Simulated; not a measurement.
## Run report: HF, geometry relaxation

System: HF.
Method: RKS PBE0-D4/def2-TZVP.

Figures and captions count atoms from 1; the log counts them from 0 in places.

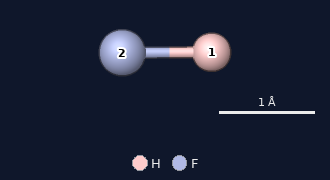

**Figure 1.** The structure as given in the input (ball-and-stick view, seen on its broad side; atoms are numbered from 1 in the order of the input). Bond lengths as drawn: F–H 0.94 Å.

Input file
```yaml
crystal:
  periodic: [false, false, false]
  atoms:
    - {symbol: H, position_ang: [0.168259, 1.253453, 1.408714]}
    - {symbol: F, position_ang: [0.842529, 1.229835, 2.069146]}
basis:
  gaussian: {orbitals: def2-TZVP}
hamiltonian: {xc: pbe0, dispersion: d4}
relax: {f_tol: 0.005, max_steps: 200}
```

Hardware: 8 threads of Arm Neoverse V1, 23 GiB of memory available, shared host.

Launched with:
```bash
dft run in.yaml --threads 8 --pin off --events-out ev --progress --plain --max-ram 19148MiB
```

Output
```
Functional definition: PBE0
  name "PBE0"
  cite "Adamo & Barone, J. Chem. Phys. 110, 6158 (1999) doi:10.1063/1.478522"
  cite "Perdew, Burke & Ernzerhof, Phys. Rev. Lett. 77, 3865 (1996) doi:10.1103/PhysRevLett.77.3865"
  parent pbe
  parameter a = 0.25
  parameter kappa = 0.804
  parameter beta = 0.06672455060314922
  exchange = (1 - a)*pbe_x(kappa = kappa, mu = beta*pi^2/3) + a*exact_x
  correlation = pbe_c(beta = beta)
200 factors; their error is unknown
mean field evaluation 1: about -2730.4016 eV, gradient 3.1e1 eV
mean field evaluation 2: about -2729.0494 eV, gradient 4.6e1 eV
mean field evaluation 4: about -2731.7724 eV, gradient 1.4e-1 eV
mean field evaluation 8: about -2731.7851 eV, gradient 1.1e-2 eV
mean field -2731.78509066 eV, -100.3912504112 hartree, gradient 6.8e-6 eV, S^2 0.000000; 0 other end points of the search recorded, 0 dependent functions left out
the calculation of the forces begins
reference -2731.78509944 eV, -100.3912507339 hartree; 5, 5 occupied and 32, 32 virtual orbitals, 200 factors
relax step   1: F+E_penalty+E_count = -2731.78661183 eV  Δ(F+E_penalty+E_count) = +0.000e0 eV  max|allowed force component| = 9.571e-1 eV/Å  Δτ_max = 0.0000 Å  (21 SCF iters, accepted)
these checks for a lower state are left out or cut short: starts, cluster_reference, orbital_swaps, neighbouring_geometries, increment
200 factors; their error is unknown
mean field evaluation 16: about -2731.7882 eV, gradient 3.8e-3 eV
mean field -2731.80088730 eV, -100.3918309271 hartree, gradient 2.4e-5 eV, S^2 0.000000; 0 other end points of the search recorded, 0 dependent functions left out
the calculation of the forces begins
reference -2731.80089581 eV, -100.3918312400 hartree; 5, 5 occupied and 32, 32 virtual orbitals, 200 factors
relax step   2: F+E_penalty+E_count = -2731.80240230 eV  Δ(F+E_penalty+E_count) = -1.579e-2 eV  max|allowed force component| = 2.213e-1 eV/Å  Δτ_max = 0.0094 Å  (25 SCF iters, accepted)
these checks for a lower state are left out or cut short: starts, cluster_reference, orbital_swaps, neighbouring_geometries, increment
200 factors; their error is unknown
mean field -2731.80169670 eV, -100.3918606719 hartree, gradient 2.5e-5 eV, S^2 0.000000; 0 other end points of the search recorded, 0 dependent functions left out
the calculation of the forces begins
reference -2731.80170513 eV, -100.3918609818 hartree; 5, 5 occupied and 32, 32 virtual orbitals, 200 factors
relax step   3: F+E_penalty+E_count = -2731.80320988 eV  Δ(F+E_penalty+E_count) = -8.076e-4 eV  max|allowed force component| = 1.448e-2 eV/Å  Δτ_max = 0.0028 Å  (25 SCF iters, accepted)
these checks for a lower state are left out or cut short: starts, cluster_reference, orbital_swaps, neighbouring_geometries, increment
200 factors; their error is unknown
mean field evaluation 32: about -2731.7890 eV, gradient 2.0e-5 eV
mean field -2731.80169955 eV, -100.3918607766 hartree, gradient 2.5e-5 eV, S^2 0.000000; 0 other end points of the search recorded, 0 dependent functions left out
the calculation of the forces begins
reference -2731.80170798 eV, -100.3918610867 hartree; 5, 5 occupied and 32, 32 virtual orbitals, 200 factors
relax step   4: F+E_penalty+E_count = -2731.80321288 eV  Δ(F+E_penalty+E_count) = -2.996e-6 eV  max|allowed force component| = 4.882e-3 eV/Å  Δτ_max = 0.0002 Å  (25 SCF iters, accepted)
```

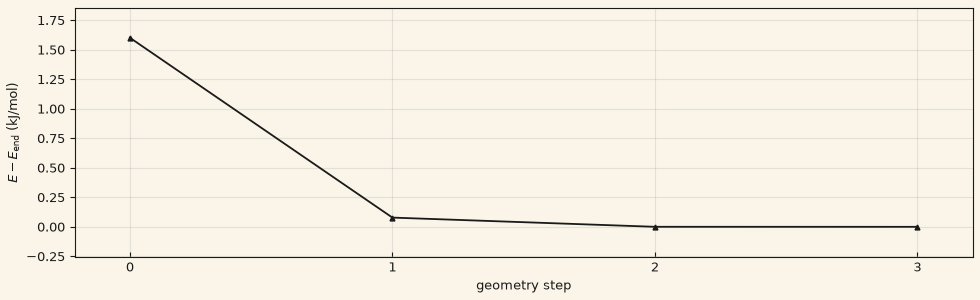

**Figure 2.** Progress of the relaxation, step by step (the first geometry is step 0 here and step 1 in the log). After 3 geometry steps the energy has fallen by 1.60 kJ/mol. The largest force component goes from 0.96 to 0.0049 eV/Å. The largest moves after the best rigid fit, 0.012 Å, are those of H1 and F2. Largest moves by element: F 0.012 Å, H 0.012 Å. Among the contacts that change: H1–F2 0.944 → 0.920 Å. (Atoms are counted from 1 in the order of the input.)

```
200 factors; their error is unknown
mean field -2731.80169955 eV, -100.3918607766 hartree, gradient 2.5e-5 eV, S^2 0.000000; 1 other end points of the search recorded, 0 dependent functions left out
the calculation of the forces begins
reference -2731.80170798 eV, -100.3918610867 hartree; 5, 5 occupied and 32, 32 virtual orbitals, 200 factors
Total energy: -2731.80322132 eV, -100.3919167006 hartree
Atom 0 at     0.176814     1.253153     1.417093 Å, force     0.004882    -0.000171     0.004781 eV/Å
Atom 1 at     0.833974     1.230135     2.060767 Å, force    -0.004882     0.000171    -0.004781 eV/Å
Dipole moment:    -0.286286     0.010028    -0.280410 e Å
```

Trajectory as extended XYZ (Å, eV, eV/Å), 4 frames, from step=1 to step=4
```
2
Properties=species:S:1:pos:R:3:forces:R:3 step=1 energy=-2731.78661
H     0.1683    1.2535    1.4087    0.9571  -0.0335   0.9375
F     0.8425    1.2298    2.0691   -0.9571   0.0335  -0.9375
2
Properties=species:S:1:pos:R:3:forces:R:3 step=2 energy=-2731.80240
H     0.1750    1.2532    1.4153    0.2213  -0.0078   0.2168
F     0.8358    1.2301    2.0625   -0.2213   0.0078  -0.2168
2
Properties=species:S:1:pos:R:3:forces:R:3 step=3 energy=-2731.80321
H     0.1770    1.2531    1.4172   -0.0145   0.0005  -0.0142
F     0.8338    1.2301    2.0606    0.0145  -0.0005   0.0142
2
Properties=species:S:1:pos:R:3:forces:R:3 step=4 energy=-2731.80321
H     0.1768    1.2532    1.4171    0.0049  -0.0002   0.0048
F     0.8340    1.2301    2.0608   -0.0049   0.0002  -0.0048
```

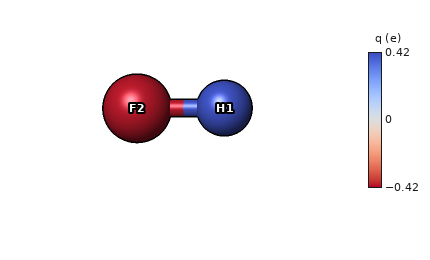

**Figure 3.** Mulliken charges, as the colour of each atom (ball-and-stick view, seen on its broad side; atoms are numbered from 1 in the order of the input). By element: H +0.40 and F −0.40 e.

Summary

| quantity | value |
| --- | --- |
| outcome | converged |
| total energy | −2731.8032 eV |
| mean-field energy | −2731.8017 eV |
| dispersion energy | −0.0015 eV |
| SCF solution under orbital rotations | stable |
| largest force (length of the vector) at the end | 0.007 eV/Å |
| dipole moment | 1.93 D |
| peak memory | 0.51 GiB |

The PBE0-D4/def2-TZVP relaxation behind this (2 atoms in its input) took 0.4 s of wall time on 8 threads of Arm Neoverse V1. The machine was shared, so the time is rough. The program was a development build.
